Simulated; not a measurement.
# The self-interstitial I_i (8-fold void) in NaI (Fm-3m) at charge +1, part 2 of 2

How does the lattice of NaI (Fm-3m) respond to I_i (8-fold void) at charge +1, and which states lie at the filling edge? The model is a cell of 54 host atoms with 1 I put in.

Plane-wave PAW DFT, PBEsol; relaxation and single points of a defect supercell at fixed charge in a uniform background.

So far: Starting point; Relaxing the atoms, PBEsol.

### 2. Relaxing the atoms, PBEsol (continued)

Level of this step: plane-wave PAW DFT, PBEsol; relaxation of all atoms of a defect supercell at fixed charge in a uniform background; PAW set soft_1.

Step by step:

| step | energy less that of the first step (eV) | largest force component (eV/Å) |
| --- | --- | --- |
| 1 | 0.0000 | 2.5322 |
| 2 | -2.3279 | 1.3994 |
| 3 | -3.7997 | 1.3715 |
| 4 | -4.6003 | 1.0175 |
| 5 | -5.0527 | 0.6760 |
| 6 | -5.3718 | 0.5112 |
| 7 | -5.6005 | 0.5804 |
| 8 | -5.8168 | 0.5466 |
| 9 | -5.9987 | 0.3946 |
| 10 | -6.1473 | 0.1952 |
| 11 | -6.1944 | 0.0699 |
| 12 | -6.1972 | 0.0769 |
| 13 | -6.1993 | 0.0078 |
| 14 | -6.1993 | 0.0080 |

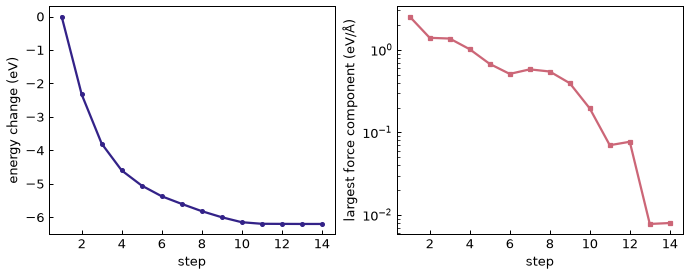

Energy and largest force along the relaxation.

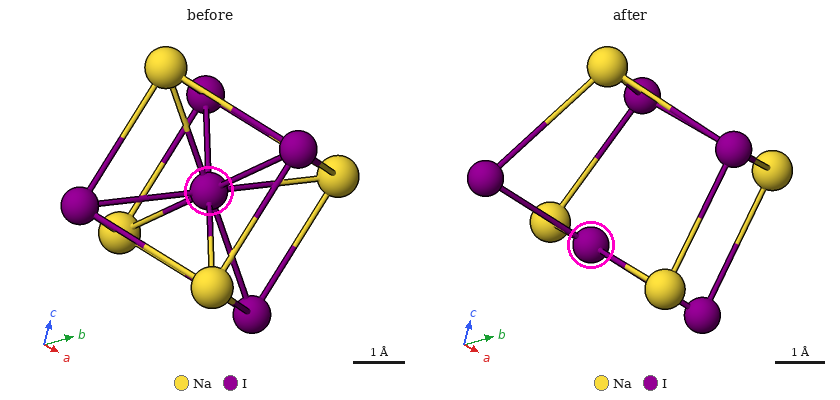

Before and after: the atoms that start within 5 Å of the centre. I55, which moves most, is ringed if it is among them.

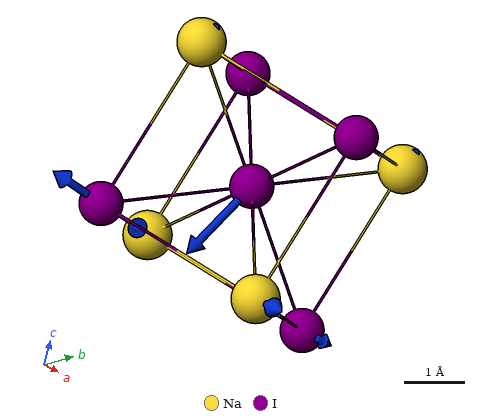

Displacements in the relaxation from the typed sites near the centre, scaled, the mean shift taken out; the longest in the cell stands for 1.62 Å.

The atoms that moved most (Å, from the sites as typed, ahead of the random displacement, the mean shift of all atoms taken out):

| atom | dx | dy | dz | length |
| --- | --- | --- | --- | --- |
| I55 | -1.571 | 0.270 | -0.270 | 1.617 |
| I54 | 0.028 | 0.712 | -0.712 | 1.008 |
| Na5 | 0.032 | 0.404 | 0.516 | 0.656 |
| Na41 | 0.020 | -0.516 | -0.404 | 0.656 |
| Na13 | 0.032 | 0.383 | 0.173 | 0.422 |
| Na49 | 0.030 | -0.171 | -0.383 | 0.421 |
| I40 | 0.029 | -0.289 | 0.289 | 0.410 |
| Na45 | 0.029 | -0.205 | -0.035 | 0.210 |

The largest force component ends at 0.0080 eV/Å, within the tolerance of 0.02 eV/Å. The energy fell by 6.20 eV, counted from the randomly displaced start.

Neighbours of I55 at the end:

| atom | distance (Å) |
| --- | --- |
| I54 | 2.889 |
| Na41 | 2.951 |
| Na5 | 2.951 |
| I40 | 3.055 |
| Na37 | 3.760 |
| Na17 | 3.766 |
| I24 | 3.958 |
| I16 | 3.958 |
| I42 | 3.965 |
| I52 | 3.967 |

### 3. Levels and charges at this geometry

Defect states can disperse in a cell of this size, so the energy is taken again at a 2×2×2 shifted mesh, on the relaxed structure. This run also reports how far each state near the gap is spread.

The sampling is now a 2×2×2 shifted mesh.

Contents of qp1.point/input.yaml:

```yaml
crystal:
  checkpoint: "../qp1.relax_smeared.run"
  host: checkpoint
total_charge: 1
basis:
  ecutwfc: 420
  xc_grid: 2
hamiltonian:
  xc: pbesol
  pseudopotentials: { kind: paw, paw: { folder: soft_1 }, xc_functional: pbe }
kpoints:
  mp_grid: { grid: [2, 2, 2], shift: [0.5, 0.5, 0.5] }
scf:
  occupations: { method: fermi_dirac, width: 0.01 }
  max_iter: 80
output:
  forces: true
  eigenvalues: true
  charged_corrections:
    epsilon: 3.48
    static_epsilon: 7.34
    defect_position: [0.75, 0.083333, 0.75]
  eigenstates: { localisation: true }
  populations: true
  band_densities: [{ bands: [v1, v1] }, { bands: [c1, c1] }]
  write_density: true
  write_potential: true
  volumetric_format: npy
checkpoint:
  read: "../qp1.relax_smeared.run"
  write: "../qp1.point.run"
  compress: false
  write_wavefunctions: false
  write_every: 100000
```

Started as:

```
$ dft run input.yaml --threads 4 --pin off --max-ram 15073MiB --backend cpu --events-out ev --progress --plain --runs-dir out
```

Numbers of over 12 decimals in the logs are rounded to 6 here.

Output:

```text
[...]
crystal.checkpoint: the structure is that of <dir>, a `relax` run, at its step 14: its result, under pbesol at a charge of 1 e; 55 atoms read, 0 with a starting moment; crystal.structure_sha256 for this input is
[...]
Crystal: 55 atoms, lattice volume = 1771.634 Å³
Basis set: ecut = 420 eV, 34621 PW (Γ), exchange–correlation on 192×192×192 points (8 copies of the dense FFT grid, shifted against one another)
Bands: 431, of which v1, the nominal top of the filled ones, is band 359 counted from 1 (358 counted from 0)
Symmetry: 1 space group operations
[...]
k-points: 4 of 8 (time reversal used)
[...]
SCF iter   7: F=-248026.653464 eV  HF=-248026.653464 eV  |F-HF|=4.36e-8  |Δ(HF+E_count)|=   1.37e-7  Δρ=1.23e-6  dr2=7.97e-8  ethr=1.39e-11  ⟨swp⟩=19.8  Hψ=16018  notcnv=0
SCF 1 converged in 7 iterations: F = -248026.653464 eV  dr2 = 7.97e-8
[...]
SCF converged after 7 iterations
Free energy (F): -248026.653464 eV
[...]
Internal energy: -248026.653464 eV  (E = F + TS)
E sigma→0 (E₀):  -248026.653464 eV
Fermi energy:    4.279767 eV
[...]
--- Forces (eV/Å), atoms counted from 1 ---
  atom   1  Na    -0.00041930     0.00203952    -0.00064655
  atom   2  I      0.00345777    -0.00104571    -0.00021908
  [... 2 atoms left out ...]
  atom   5  Na    -0.00109836    -0.00226398     0.00502705
  [... 18 atoms left out ...]
  atom  24  I      0.00914552     0.00014828     0.00099188
  atom  25  Na     0.00439975     0.00030800    -0.00001577
  [... 11 atoms left out ...]
  atom  37  Na     0.00537991     0.00293561    -0.00378250
  [... 2 atoms left out ...]
  atom  40  I      0.00050318     0.20667576    -0.20711793
  atom  41  Na     0.00132946    -0.00494976     0.00203578
  atom  42  I      0.00158796    -0.00309335    -0.00427477
  [... 4 atoms left out ...]
  atom  47  Na    -0.00846529    -0.00210851     0.00129890
  [... 6 atoms left out ...]
  atom  54  I      0.00030522    -0.26670478     0.26725001
  atom  55  I     -0.00016100     0.13697658    -0.13634082
  max |Σ_I F_I| component: 8.33e-5 eV/Å
--- Charged-cell corrections in eV (Makov–Payne, q = +1.000 e, ε = 3.480 of the electrons, 7.340 with the ions) ---
[...]
E_corr1          = +0.493845  (monopole, q²α_M/2εL)
  F Makov-Payne    = n/a  (the rows are of the electrons' constant alone; dft place-levels tells what screens the charge)
[...]
--- Band table (eV) ---
[...]
[... further k-points left out ...]
--- Löwdin populations: 55 sites ---
  site symbol       q [e]
     0     Na      8.3855
     1      I     17.5603
  [... 2 atoms left out ...]
     4     Na      8.3842
  [... 18 atoms left out ...]
    23      I     17.5637
    24     Na      8.3859
  [... 11 atoms left out ...]
    36     Na      8.3785
  [... 2 atoms left out ...]
    39      I     17.3234
    40     Na      8.3842
    41      I     17.5636
  [... 4 atoms left out ...]
    46     Na      8.3835
  [... 6 atoms left out ...]
    53      I     17.1310
    54      I     16.9940
  spilling = 0.001704 (of n_electrons = 718.000000)
--- Band densities, each state counted as filled ---
  window                                       electrons  max residual (eV)  cut levels
  bands: [v1, v1]                               2.000000             2.1e-9           0
  bands: [c1, c1]                               2.000000             2.4e-4           0
```

It took 6.7 min on 4 threads of Arm Neoverse V2, shared host; peak memory 11 GiB; 25 min of CPU time.

Reading the cycles: dr2 is the Hartree energy of the density residual (eV), the measure of convergence; HF is the Harris–Foulkes estimate of the energy, which meets the free energy F at convergence.

Under PBEsol at a 2×2×2 shifted mesh the largest force component on this structure is 0.27 eV/Å, so it isn't at rest in these settings.

From eigenstates.tsv, first k-point; energies on the run's zero. The participation number counts the atoms that a state is spread over, of 55; bands count from 0.

| spin | band | energy (eV) | occupation | participation | largest share on | share |
| --- | --- | --- | --- | --- | --- | --- |
| both | 353 | 3.339 | 2.00 | 22.1 | I6 | 0.06 |
| both | 354 | 3.373 | 2.00 | 27.7 | I12 | 0.06 |
| both | 355 | 3.382 | 2.00 | 22.9 | I32 | 0.06 |
| both | 356 | 3.471 | 2.00 | 28.2 | I52 | 0.06 |
| both | 357 | 3.500 | 2.00 | 24.7 | I50 | 0.08 |
| both | 358 | 3.517 | 2.00 | 22.8 | I55 | 0.09 |
| both | 359 | 5.436 | 0.00 | 4.0 | I55 | 0.33 |
| both | 360 | 7.433 | 0.00 | 52.4 | Na17 | 0.03 |
| both | 361 | 8.372 | 0.00 | 37.7 | Na37 | 0.07 |
| both | 362 | 8.412 | 0.00 | 41.8 | Na17 | 0.04 |
| both | 363 | 8.425 | 0.00 | 42.5 | Na5 | 0.06 |

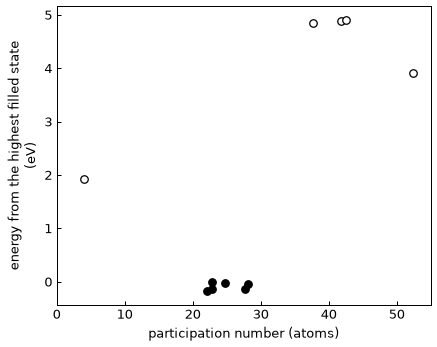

States next to the filling edge at the first k-point: energy against spread. Filled marks are occupied, open marks empty.

Under PBEsol at the first k-point of a 2×2×2 shifted mesh, the highest filled state is spread over 23 of 55 atoms, and the lowest empty one, 1.92 eV above it, is spread over 4 of 55 atoms.

Valence electrons by atom (Löwdin), nearest atoms first, with the excess over far atoms of the same element, which can also hold differences between inequivalent host sites (the log counts sites from 0):

| atom | distance from the centre (Å) | electrons | excess |
| --- | --- | --- | --- |
| I55 | 1.62 | 16.994 | -0.558 |
| Na37 | 2.81 | 8.379 | -0.009 |
| I24 | 2.82 | 17.564 | 0.011 |
| I42 | 2.83 | 17.564 | 0.011 |
| Na47 | 2.84 | 8.384 | -0.004 |
| I40 | 3.10 | 17.323 | -0.229 |
| Na5 | 3.31 | 8.384 | -0.003 |
| Na41 | 3.32 | 8.384 | -0.003 |

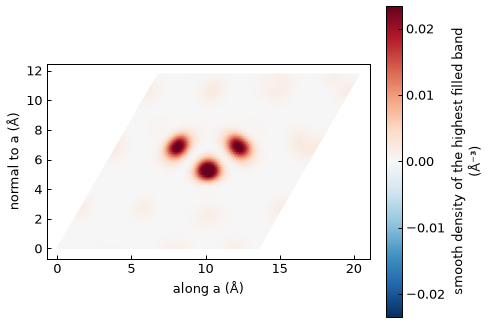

Smooth density of the highest filled band in the ac plane at fractional y = 0.083, through the centre.

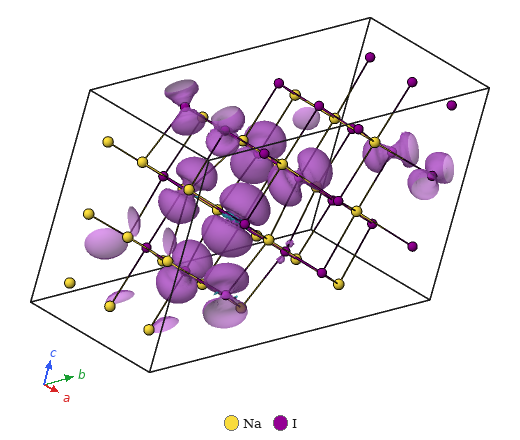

Surfaces of smooth density of the highest filled band = ±0.0082 Å⁻³, which hold about 50 % of the integral of its size. The two colours are the two signs. Bonds to atoms that aren't drawn are left out.

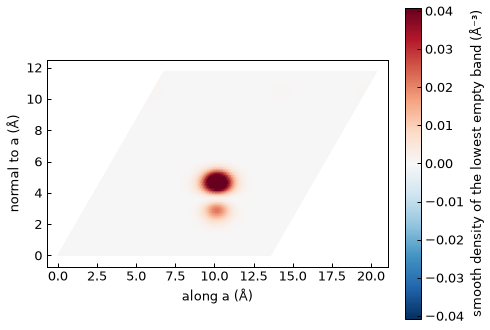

Smooth density of the lowest empty band in the ac plane at fractional y = 0.083, through the centre.

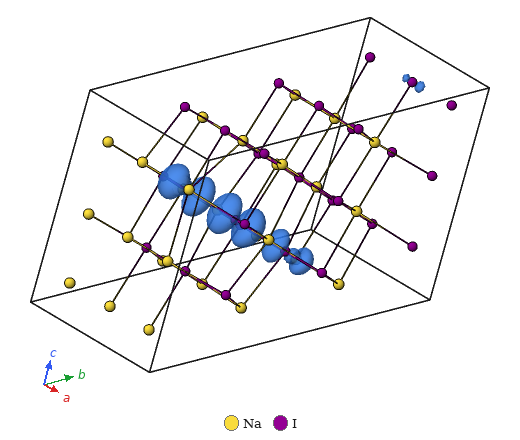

Surface of smooth density of the lowest empty band = 0.046 Å⁻³, which holds about 50 % of the integral of its size. Bonds to atoms that aren't drawn are left out.

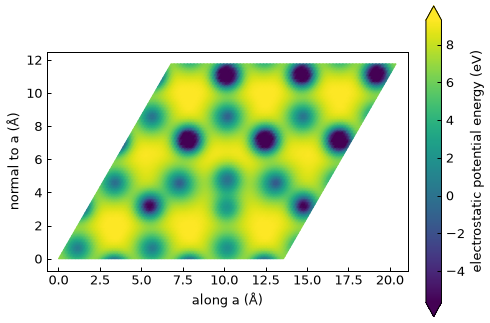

Electrostatic potential energy in the ac plane at fractional y = 0.083, through the centre. With pseudopotentials it is smooth inside the atoms' cores, unlike the true potential.

From the caveats of place-levels on the PBEsol run of this state at a 2×2×2 shifted mesh, each cut to its opening words:

- charge +1: it parts from the run at its places by a charge that spreads by about 3 Å along one vector (1.9 Å or more is wide), by its potential at epsilon 3.48, taken for [...]
- charge +1: its displacements don't fall off away from the defect: farther atoms stand 0.075 Å off the host's places

### 4. Summary of results

* charge: +1
* total moment: none, the run has no spin polarisation
* energy gained in the first finished relaxation of this state as set up: 6.20 eV, from the start as set up
* largest displacement from the places given at the start: 1.62 Å
* neighbours of I55: I 2.89, Na 2.95, Na 2.95, I 3.05, Na 3.76, Na 3.77 Å
* highest filled state at the first k-point: spread over 23 of 55 atoms
* lowest empty state at the first k-point: 1.92 eV above it, spread over 4 of 55 atoms

**Reading.** At charge +1 the cell relaxes by 6.20 eV from its start (a figure that depends in part on that start) in its first finished relaxation; after the last one (PBEsol) atoms stand up to 1.62 Å from the places given at the start; at the first k-point the highest filled state is spread over 23 of 55 atoms and the lowest empty one lies 1.92 eV above it. place-levels (PBEsol) holds charge +1 at 0 μB (lowest) and 2 μB (1.13 eV over the lowest), and puts (+1/0) at 1.56 eV above the valence top, with a gap of 3.59 eV. The energy fell by 6.199 eV from the randomly displaced start; against the sites as typed, I55 ends farthest off, by 1.62 Å, once the mean shift is taken out. I55 ends 1.62 Å from where it was put, so the defect's name tells the start alone. Against a neutral run at the same places, place-levels reads the difference in charge as wide (2.98 Å where it is widest against the cell, wide from 1.92 Å); the carrier so read can be that of either run. Fixed occupations did not converge here, and a width of 0.01 eV did. Limits: PBEsol makes the gap too small and tends to spread out bound carriers; spin–orbit coupling, which can matter with heavy atoms, is left out; force components of up to 0.27 eV/Å remain in a run at the final settings.

[Logs are printed without paths, hosts, clocks, repeated set-up lines and the standing remarks that a program may print on its own settings, such as how far it seeks lower states.]

[Hosts, paths, dates, database ids (printed as entryN), source tags and the programs' standing remarks are cut or masked in the printed files.]

[A defect's name tells the site on which it was built; relaxed atoms can leave that site.]

[For some hosts the program warned that the k-mesh of the response run may be too coarse for force constants and the static dielectric constant; such warnings are not shown here.]
